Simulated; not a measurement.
## NaFeN (P6_3mc): the gap under strain at three levels

Wanted: gap changes of NaFeN (P6_3mc) under several strains (per length; ions relaxed at each).

Method: a semilocal functional, HSE06 and G0W0, plane waves, PAW.

In doubt: one-shot GW on d or f shells is unsure (step 4), so the values of those runs are not to be relied on.

## (1) The starting structure

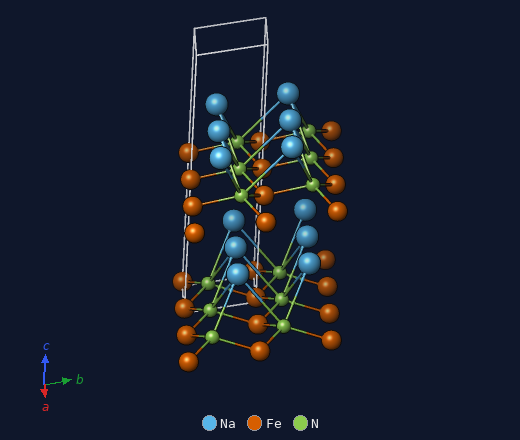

Start, viewed slightly off an axis; sodium blue, iron orange, nitrogen green. 3×2×1 cells are drawn. Bonds to atoms that aren't drawn are left out. Some periodic images of atoms are drawn too.

The start is the Materials Project's (PBE, PBE+U or r2SCAN) relaxed structure.

## (2) Unstrained: relaxing the ions

Gaps follow bond lengths, so the structure is brought to rest first.

This step: DFT, PBE, plane waves, PAW; PAW set soft_1.

input.yaml

```yaml
crystal:
  lattice:
    - [2.9791986867, 0.0, 0.0]
    - [-1.4895993434, 2.5800617456, 0.0]
    - [0.0, 0.0, 9.67759076]
  atoms:
    - { symbol: Na, position: [0.66666667, 0.33333333, 0.76069016] }
    - { symbol: Na, position: [0.33333333, 0.66666667, 0.26069016] }
    - { symbol: Fe, position: [0.0, 0.0, 0.51816637] }
    - { symbol: Fe, position: [0.0, 0.0, 0.01816637] }
    - { symbol: "N", position: [0.33333333, 0.66666667, 0.56578347] }
    - { symbol: "N", position: [0.66666667, 0.33333333, 0.06578347] }
kpoints:
  mp_grid: { grid: [9, 9, 2] }
hamiltonian:
  xc: pbe
  pseudopotentials: { kind: paw, paw: { folder: soft_1 } }
scf:
  occupations: { method: fermi_dirac, width: 0.02 }
relax:
  f_tol: 0.01
output:
  write_density: true
  write_potential: true
  elf: true
  volumetric_format: npy
```

Launch:

```console
> dft run input.yaml --threads 2 --pin off --max-ram 92160MiB --backend cuda --events-out ev --progress --plain --runs-dir out --devices 1 --max-vram 13GiB
```

Numbers of over 12 decimals in the logs are rounded to 6 here.

The program printed:

```text
GPUs: using 1 of 1 available (devices: 1).
Engine: dft, x86_64-unknown-linux-gnu
Pseudopotentials: kind: paw
Pseudopotential: Na, paw, valence charge 9, recommended cutoff 420 eV (normal), soft_1/Na.paw
Pseudopotential: Fe, paw, valence charge 16, recommended cutoff 420 eV (normal), soft_1/Fe.paw
Pseudopotential: N, paw, valence charge 5, recommended cutoff 420 eV (normal), soft_1/N.paw
Functional definition: PBE
  parameter kappa = 0.804
  parameter beta = 0.066725
  exchange = pbe_x(kappa = kappa, mu = beta*pi^2/3)
  correlation = pbe_c(beta = beta)
device memory: the entry about to start is reckoned to put 1.1 GiB on a device that reports 46.4 GiB free (of which the cap on the GPU budget leaves the run 13.0 GiB)
GPU FFT provider: cuFFT
GPU libraries: cuBLAS 13.8.2, cuFFT 12.4.0, cuSOLVER 12.3.4
Crystal: 6 atoms, lattice volume = 74.387 Å³
Basis set: ecut = 420 eV, 1401 PW (Γ), exchange–correlation on 40×40×144 points (8 copies of the dense FFT grid, shifted against one another)
Bands: 36, of which v1, the nominal top of the filled ones, is band 30 counted from 1 (29 counted from 0)
Symmetry: 12 space group operations
Space group: P63mc (ITA 186), of the structure as read, at distance tolerance 4.2e-5 Å
k-points: 24 of 162
Non-local potential: Na, projectors of the file, l = 0: 3, l = 1: 2, l = 2: 1
Non-local potential: Fe, projectors of the file, l = 0: 3, l = 1: 2, l = 2: 3, l = 3: 1
Non-local potential: N, projectors of the file, l = 0: 2, l = 1: 2, l = 2: 1
PAW form: soft (Blöchl's): semilocal exchange-correlation on the pseudo side does not see the compensation charge
PAW one-centre angular grid: Na, 110 points (default); XC on 64 Gauss nodes
PAW one-centre angular grid: Fe, 590 points (default); XC on 64 Gauss nodes
PAW one-centre angular grid: N, 110 points (default); XC on 64 Gauss nodes
Initial density: superposition of atomic densities (chi_scale 0.1, normalization cell, long waves kept (reshape's long-wave potential 0.09 eV rms))
Initial wavefunctions: pseudopotential atomic-orbital guess
GPU buffer pool allocated for 28800 grid points (all kernels)
GPU transforms: local potential and band sums: pruned to the plane-wave sphere, on 20×20×72
Functional: x = pbe(κ = 0.804, μ = 0.219515), c = pbe(β = 0.066725)
SCF iter   1: F=—  HF=-12703.143875 eV  |F-HF|=—  |Δ(HF+E_count)|=         —  Δρ=7.97e-2  dr2=2.82e0  ethr=3.10e-3  ⟨swp⟩=5.0  Hψ=2853  notcnv=0
preconditioner: auto → Resta (q_TF=auto, 2.632 Å⁻¹)  ε∞=5.1  [insulator: Δε(μ)=0.334 eV  Ē_g=13.386 eV  σ=0.020 eV  W_gap=1.00  n_scr=26 (ndim 8)  ℏωp=27.2 eV  f_vac=0.000  D(μ)=0.00/eV (n_scr^D=0)  ε∞_Penn≈5.1]
SCF iter   2: F=—  HF=-12702.422030 eV  |F-HF|=—  |Δ(HF+E_count)|=   7.22e-1  Δρ=3.41e-2  dr2=5.82e-1  ethr=3.10e-3  ⟨swp⟩=2.0  Hψ=1666  notcnv=0
[...]
relax step   1: F+E_penalty+E_count = -12702.29896540 eV  Δ(F+E_penalty+E_count) = +0.000e0 eV  max|allowed force component| = 1.088e-1 eV/Å  Δτ_max = 0.0000 Å  (8 SCF iters, dr2 threshold 2.50e-6 eV, accepted)
[...]
relax step   2: F+E_penalty+E_count = -12702.30170917 eV  Δ(F+E_penalty+E_count) = -2.744e-3 eV  max|allowed force component| = 2.463e-2 eV/Å  Δτ_max = 0.0140 Å  (6 SCF iters, dr2 threshold 7.40e-7 eV, accepted)
[...]
relax step   3: F+E_penalty+E_count = -12702.30181172 eV  Δ(F+E_penalty+E_count) = -1.026e-4 eV  max|allowed force component| = 8.452e-3 eV/Å  Δτ_max = 0.0029 Å  (6 SCF iters, accepted)
device memory: the entry about to start is reckoned to put 1.2 GiB on a device that reports 45.8 GiB free (of which the cap on the GPU budget leaves the run 13.0 GiB)
NSCF: frozen V_eff on 24 k-points, pencils in batches of 32, up to order 144
[...]
SCF converged after 6 iterations
Free energy (F): -12702.301812 eV
Harris-Foulkes:  -12702.301812 eV  (|F-HF|=8.73e-11)
Internal energy: -12702.301808 eV  (E = F + TS)
E sigma→0 (E₀):  -12702.301810 eV
Entropy (-TS):   -0.000004 eV (-0.001 meV/atom)
Fermi energy:    10.075483 eV
--- Per-component energies (eV) ---
  E_band       = -1022.187717
  E_kinetic    = 1150.770723
  E_local      = -9110.960762  (includes V_loc(G=0)·N_el)
  E_nonlocal   = 1205.805156
  E_hartree    = 3574.801539
  E_xc         = -415.054784
  E_vxc        = -531.283007  (∫ρ·V_xc dr)
  E_paw        = -3604.403163  (= ΣΔE_a)
  E_vpaw       = -886.124242  (= ΣTr[D̂ρ^β])
  E_aug_tail   = -0.000416  (compensation charges beyond the density's cutoff)
  E_ewald      = -5503.260101
  E_smearing   = -0.000004  (= −TS)
  E_closure    = 0.000000  (closes the sum)
  Σ components = -12702.301812   (vs F -12702.301812, Δ=0.00e0)
--- Forces (eV/Å), atoms counted from 1 ---
  atom   1  Na    -0.00000000     0.00000000     0.00086622
  atom   2  Na     0.00000000    -0.00000000     0.00086622
  atom   3  Fe     0.00000000     0.00000000     0.00759485
  atom   4  Fe     0.00000000    -0.00000000     0.00759485
  atom   5  N     -0.00000000     0.00000000    -0.00844802
  atom   6  N      0.00000000    -0.00000000    -0.00844802
  max |Σ_I F_I| component: 2.61e-5 eV/Å
--- Band table (eV; the first three rows and the last of 24) ---
  k-point 0: bands = [... 26 lower, 9.2952, 9.2952, 9.2997, 9.2997, 11.7536, 12.4821, 14.0615, 14.0615, ... 2 higher]
  k-point 1: bands = [... 26 lower, 9.2975, 9.2975, 9.2975, 9.2975, 12.0134, 12.0134, 14.0709, 14.0709, ... 2 higher]
  k-point 2: bands = [... 26 lower, 9.2634, 9.2673, 9.2785, 9.4124, 11.8182, 12.4674, 13.4855, 13.6006, ... 2 higher]
  k-point 23: bands = [... 26 lower, 9.0509, 9.0509, 9.5798, 9.5798, 10.2618, 10.2618, 11.2665, 11.2665, ... 2 higher]
--- Relaxed structure (3 steps of the walk, 3 accepted, 0 SCFs on fresh bases) ---
  F+E_penalty+E_count = -12702.30181172 eV   max|allowed force component| = 8.452e-3 eV/Å
  atoms:
    - { symbol: Na, position: [0.666667, 0.333333, 0.762436] }
    - { symbol: Na, position: [0.333333, 0.666667, 0.262436] }
    - { symbol: Fe, position: [0, 0, 0.517183] }
    - { symbol: Fe, position: [0, 0, 0.017183] }
    - { symbol: N, position: [0.333333, 0.666667, 0.565021] }
    - { symbol: N, position: [0.666667, 0.333333, 0.065021] }
```

Wall time 11 s (1 × NVIDIA H100 80GB HBM3 (shared by 6 runs) with 2 threads of AMD EPYC 7R13 (Zen 3), shared host); peak memory 0.98 GiB.

The steps of the relaxation:

```csv
step,energy less that of the first step (eV),largest force component (eV/Å)
1,0.0000,0.1088
2,-0.0027,0.0246
3,-0.0028,0.0085
```

Forces are held to the 12 operations that the run works with; a distortion that breaks them can't arise in this run.

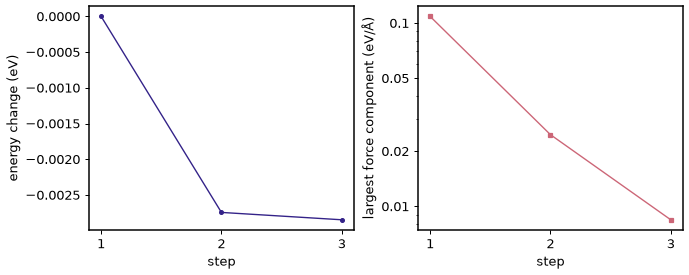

Energy and largest force along the relaxation.

The atoms that moved most (Å):

```csv
atom,dx,dy,dz,length
Na2,0.000,0.000,0.017,0.017
Na1,0.000,0.000,0.017,0.017
Fe3,0.000,0.000,-0.010,0.010
Fe4,0.000,0.000,-0.010,0.010
N5,0.000,0.000,-0.007,0.007
N6,0.000,0.000,-0.007,0.007
```

The relaxed structure:

```cif
data_structure
_symmetry_space_group_name_H-M 'P 1'
_symmetry_Int_Tables_number 1
_cell_length_a 2.9792
_cell_length_b 2.9792
_cell_length_c 9.6776
_cell_angle_alpha 90.000
_cell_angle_beta 90.000
_cell_angle_gamma 120.000
_cell_volume 74.39
loop_
_atom_site_label
_atom_site_type_symbol
_atom_site_fract_x
_atom_site_fract_y
_atom_site_fract_z
_atom_site_occupancy
Na1 Na 0.66667 0.33333 0.76244 1
Na2 Na 0.33333 0.66667 0.26244 1
Fe3 Fe 0.00000 0.00000 0.51718 1
Fe4 Fe 0.00000 0.00000 0.01718 1
N5 N 0.33333 0.66667 0.56502 1
N6 N 0.66667 0.33333 0.06502 1
```

## (3) Unstrained: PBE

input.yaml

```yaml
crystal:
  lattice:
    - [2.9791986867, 0.0, 0.0]
    - [-1.4895993434, 2.5800617456, 0.0]
    - [0.0, 0.0, 9.67759076]
  atoms:
    - { symbol: Na, position: [0.6666666667, 0.3333333333, 0.7624359066] }
    - { symbol: Na, position: [0.3333333333, 0.6666666667, 0.2624359066] }
    - { symbol: Fe, position: [0.0, 0.0, 0.5171828337] }
    - { symbol: Fe, position: [0.0, 0.0, 0.0171828337] }
    - { symbol: "N", position: [0.3333333333, 0.6666666667, 0.5650212597] }
    - { symbol: "N", position: [0.6666666667, 0.3333333333, 0.0650212597] }
kpoints:
  mp_grid: { grid: [12, 12, 4] }
  band_path:
    path:
      - [0.0, 0.0, 0.0]
      - [0.5, 0.0, 0.0]
      - [0.33333333, 0.33333333, 0.0]
      - [0.0, 0.0, 0.5]
      - [0.5, 0.0, 0.5]
      - [0.33333333, 0.33333333, 0.5]
      - [0.1666666667, 0.1666666667, 0.0]
    npoints: 1
hamiltonian:
  xc: pbe
  pseudopotentials: { kind: paw, paw: { folder: soft_1 } }
scf:
  occupations: { method: fermi_dirac, width: 0.02 }
  n_extra_bands: 6
output:
  eigenvalues: true
  forces: true
  stress: true
```

The program printed:

```text
[...]
GPUs: using 1 of 1 available (devices: 1).
[...]
GPU FFT provider: cuFFT
GPU libraries: cuBLAS 13.8.2, cuFFT 12.4.0, cuSOLVER 12.3.4
Crystal: 6 atoms, lattice volume = 74.387 Å³
Basis set: ecut = 420 eV, 1401 PW (Γ), exchange–correlation on 40×40×144 points (8 copies of the dense FFT grid, shifted against one another)
Bands: 36, of which v1, the nominal top of the filled ones, is band 30 counted from 1 (29 counted from 0)
Symmetry: 12 space group operations
[...]
k-points: 57 of 576 (time reversal used)
[...]
GPU buffer pool allocated for 28800 grid points (all kernels)
[...]
SCF iter   1: F=—  HF=-12703.167240 eV  |F-HF|=—  |Δ(HF+E_count)|=         —  Δρ=8.03e-2  dr2=2.93e0  ethr=3.10e-3  ⟨swp⟩=5.0  Hψ=6788  notcnv=0
[...]
SCF iter   9: F=-12702.301328 eV  HF=-12702.301328 eV  |F-HF|=2.55e-10  |Δ(HF+E_count)|=   1.18e-8  Δρ=5.25e-6  dr2=1.83e-8  ethr=1.67e-10  ⟨swp⟩=6.7  Hψ=8215  notcnv=0
SCF 1 converged in 9 iterations: F = -12702.301328 eV  dr2 = 1.83e-8
[...]
NSCF: frozen V_eff on 7 k-points
SCF converged after 9 iterations
Free energy (F): -12702.301328 eV
[...]
Internal energy: -12702.301325 eV  (E = F + TS)
E sigma→0 (E₀):  -12702.301326 eV
Entropy (-TS):   -0.000003 eV (-0.001 meV/atom)
Fermi energy:    10.085917 eV
[...]
--- Forces (eV/Å), atoms counted from 1 ---
  atom   1  Na    -0.00000000     0.00000000     0.00066966
  atom   2  Na     0.00000000    -0.00000000     0.00066966
  atom   3  Fe    -0.00000000     0.00000000     0.00002556
  atom   4  Fe     0.00000000    -0.00000000     0.00002556
  atom   5  N     -0.00000000     0.00000000    -0.00069068
  atom   6  N      0.00000000    -0.00000000    -0.00069068
  max |Σ_I F_I| component: 9.11e-6 eV/Å
--- Stress (GPa, compression-positive) ---
        3.198590      -0.000000       0.000000
       -0.000000       3.198590      -0.000000
        0.000000      -0.000000       3.171453
  P = ⅓ Tr σ = 3.1895 GPa (31.895 kbar)
--- Band table (eV; the first three rows and the last of 57) ---
  k-point 0: bands = [... 26 lower, 9.2951, 9.2951, 9.2996, 9.2996, 11.7536, 12.4822, 14.0613, 14.0613, ... 2 higher]
  k-point 1: bands = [... 26 lower, 9.2957, 9.2957, 9.2990, 9.2990, 11.8188, 12.3024, 14.0640, 14.0640, ... 2 higher]
  k-point 2: bands = [... 26 lower, 9.2973, 9.2973, 9.2973, 9.2973, 12.0135, 12.0135, 14.0706, 14.0706, ... 2 higher]
  k-point 56: bands = [... 26 lower, 9.0510, 9.0510, 9.5796, 9.5796, 10.2617, 10.2617, 11.2663, 11.2663, ... 2 higher]
```

It took 11 s on 1 × NVIDIA H100 80GB HBM3 (shared by 6 runs) with 2 threads; peak memory 0.94 GiB; 6.4 s of CPU time.

In the SCF lines HF is the Harris–Foulkes energy and dr2 the Hartree energy of the density residual, in eV; the loop may stop once dr2 is under the threshold and the program's other checks hold. Hψ counts applications of the Hamiltonian.

This step gave:

- pressure: 3.190 GPa
- gap: 0.3358 eV
- valence top at: k = (0.167, 0.167, 0.000)
- conduction bottom at: H
- least direct gap: 0.6816 eV

The gap is indirect, with the least direct gap 0.35 eV higher.

## (4) Unstrained: G0W0

G0W0 replaces the xc potential by the self-energy, built once from these orbitals. Only a window of levels is corrected, while the sums run over the empty bands that the input names. This step takes PAW set soft_1 files.

This step: G0W0 on PBE, plane waves, PAW; PAW set soft_1.

input.yaml, the sections that differ from step 3:

```yaml
kpoints:
  mp_grid: { grid: [6, 6, 2] }
scf:
  occupations: { method: fixed }
gw:
  n_empty_bands: 279
  ecut_chi: 140
  qp_bands: [v2, c2]
  qp_kpoints: band_edges
  screening: { model: contour_deformation }
# crystal, hamiltonian: as in step 3
# output: removed
```

The program printed:

```text
GPUs: using 1 of 1 available (devices: 1).
[...]
GPU FFT provider: cuFFT
GPU libraries: cuBLAS 13.8.2, cuFFT 12.4.0, cuSOLVER 12.3.4
Crystal: 6 atoms, lattice volume = 74.387 Å³
Basis set: ecut = 420 eV, 1401 PW (Γ)
Bands: 36, of which v1, the nominal top of the filled ones, is band 30 counted from 1 (29 counted from 0)
Symmetry: 12 space group operations
[...]
k-points: 14 of 72
[...]
GPU buffer pool allocated for 28800 grid points (all kernels)
[...]
SCF iter   1: F=—  HF=-12703.177673 eV  |F-HF|=—  |Δ(HF+E_count)|=         —  Δρ=8.05e-2  dr2=2.95e0  ethr=3.10e-3  ⟨swp⟩=4.0  Hψ=1466  notcnv=0  defer=27
[...]
SCF iter  10: F=-12702.305996 eV  HF=-12702.305996 eV  |F-HF|=2.90e-8  |Δ(HF+E_count)|=   3.27e-8  Δρ=6.98e-6  dr2=3.21e-8  ethr=1.67e-10  ⟨swp⟩=8.1  Hψ=1485  notcnv=0
SCF 1 converged in 10 iterations: F = -12702.305996 eV  dr2 = 3.21e-8
[...]
G₀W₀ screening: q 1/14
[... further progress lines ...]
SCF converged after 10 iterations
Free energy (F): -12702.305996 eV
[...]
Internal energy: -12702.305996 eV  (E = F + TS)
E sigma→0 (E₀):  -12702.305996 eV
Fermi energy:    9.924043 eV
[...]
--- Band table (eV; the first three rows and the last of 14) ---
  k-point 0: bands = [... 26 lower, 9.2941, 9.2941, 9.2987, 9.2987, 11.7549, 12.4820, 14.0554, 14.0554, ... 2 higher]
  k-point 1: bands = [... 26 lower, 9.2964, 9.2964, 9.2964, 9.2964, 12.0142, 12.0142, 14.0647, 14.0647, ... 2 higher]
  k-point 2: bands = [... 26 lower, 9.2316, 9.2347, 9.2792, 9.5456, 11.8929, 12.3587, 12.9113, 13.1833, ... 2 higher]
  k-point 13: bands = [... 26 lower, 9.0526, 9.0526, 9.5782, 9.5782, 10.2591, 10.2591, 11.2613, 11.2613, ... 2 higher]
--- G₀W₀: contour deformation, 8 samples at zero and on the imaginary axis and 1 off it, 72 q-points, 279 empty bands' worth ---
  eigenvalues of the whole cell's RPA ε∞ on this k-mesh (on a slab, of 1 + 4πα/V) = 6.0459, 33.6798, 33.6798; static W/v taken at q = 0 is 0.027146
  bands read: the sum over 309 bands ends inside a degenerate multiplet in 7 slots, whose members it reads at an even weight; the widest, k=1: bands 309 to 310 (counted from 1) at 1/2 each
  gw.qp_kpoints: band_edges: 14 of 14 stored k-points solved, in 1 pass; an edge of the gap read off the rows below is read off those points alone
  `?` marks the rows in doubt; gw_qp.tsv's column doubts and the gw_qp event give each row's grounds
    ik  band        ε_KS         Σx   Σc(E_QP)       V_xc       Z   E_QP_lin       E_QP  E_QP is
     0    29      9.2987   -34.4826     4.8645   -30.3188  0.5695     9.9700     9.9994  root ?
     0    30      9.2987   -34.4826     4.8645   -30.3188  0.5695     9.9700     9.9994  root ?
     0    31     11.7549   -21.8976    -2.9749   -25.4751  0.6482    12.3966    12.3574  root
     0    32     12.4820   -13.2909    -4.2031   -17.8004  0.6587    12.7928    12.7884  root
     1    29      9.2964   -34.4699     4.8639   -30.3061  0.5693     9.9669     9.9966  root ?
     1    30      9.2964   -34.4699     4.8639   -30.3061  0.5693     9.9669     9.9966  root ?
     1    31     12.0142   -18.6714    -3.4642   -22.6344  0.6563    12.5344    12.5131  root
     1    32     12.0142   -18.6714    -3.4642   -22.6344  0.6563    12.5344    12.5131  root
     2    29      9.2792   -31.2453     4.1382   -27.7031  0.5831     9.8534     9.8753  root ?
     2    30      9.5456   -30.9484     3.7366   -27.7863  0.5999    10.1049    10.1202  root ?
     2    31     11.8929   -20.7152    -3.1187   -24.3892  0.6491    12.4739    12.4482  root
     2    32     12.3587   -15.8426    -4.3665   -20.5992  0.6566    12.7564    12.7488  root
     3    29      9.4400   -31.1763     3.9229   -27.8411  0.5936    10.0097    10.0277  root ?
     3    30      9.4400   -31.1763     3.9229   -27.8411  0.5936    10.0097    10.0277  root ?
     3    31     12.1175   -18.1194    -3.6716   -22.2599  0.6532    12.6008    12.5865  root
     3    32     12.1175   -18.1194    -3.6716   -22.2599  0.6532    12.6008    12.5865  root
[...]
10    29      9.2293   -32.9626     4.2243   -29.4090  0.5801     9.8738     9.9000  root ?
    10    30      9.2433   -32.6364     4.2158   -29.0746  0.5822     9.8728     9.8974  root ?
[...]
11    29      9.2354   -32.7524     4.1946   -29.2187  0.5810     9.8710     9.8964  root ?
    11    30      9.2354   -32.7524     4.1946   -29.2187  0.5810     9.8710     9.8964  root ?
[...]
13    29      9.5782   -29.9942     3.6115   -26.9042  0.6091    10.0879    10.0998  root
    13    30      9.5782   -29.9942     3.6115   -26.9042  0.6091    10.0879    10.0998  root
    13    31     10.2591   -24.8383    -3.6828   -29.3508  0.6178    11.0866    11.0889  root
    13    32     10.2591   -24.8383    -3.6828   -29.3508  0.6178    11.0866    11.0889  root
```

The job ended after 28 s (1 × NVIDIA H100 80GB HBM3 (shared by 6 runs) with 2 threads; peak memory 1.4 GiB; 37 s of CPU time).

Numbers from this step:

```yaml
bands_summed: 309
rpa_eps_infinity_on_this_mesh_eigenvalues: 6.046, 33.68, 33.68
plane_waves_in_the_screening_matrix: 265
q_points_in_the_mesh: 72
g0w0_gap_on_the_mesh: 0.6997 eV
k_of_the_valence_top: 0.1667, 0.1667, 0
k_of_the_conduction_bottom: 0.3333, 0.3333, -0.5
starting_gap_on_the_mesh: 0.3350 eV
z_at_the_valence_top: 0.6319
z_at_the_conduction_bottom: 0.6178
least_direct_g0w0_gap_on_the_computed_points: 0.9868 eV
```

The gap on the mesh goes from 0.34 eV to 0.70 eV, a correction of +0.36 eV. Between the two edge states, bare exchange in place of the xc potential would open the gap by 6.34 eV, and correlation takes back 5.97 eV.

(Continued in part 2 of 4.)

[Paths, hosts, dates, memory and timing lines, banners, echoed tables and standing remarks are left out of the program output.]

[Logs are printed without paths, hosts, clocks, repeated set-up lines and the standing remarks that a program may print on its own settings, such as how far it seeks lower states.]

[Runs of the session that timed out or met a known fault of the program may be left out.]

[Cells called generated may have been cut or substituted from an entry of the Crystallography Open Database or the Materials Project.]

[Hosts, paths, dates, database ids (printed as entryN), source tags and the programs' standing remarks are cut or masked in the printed files.]
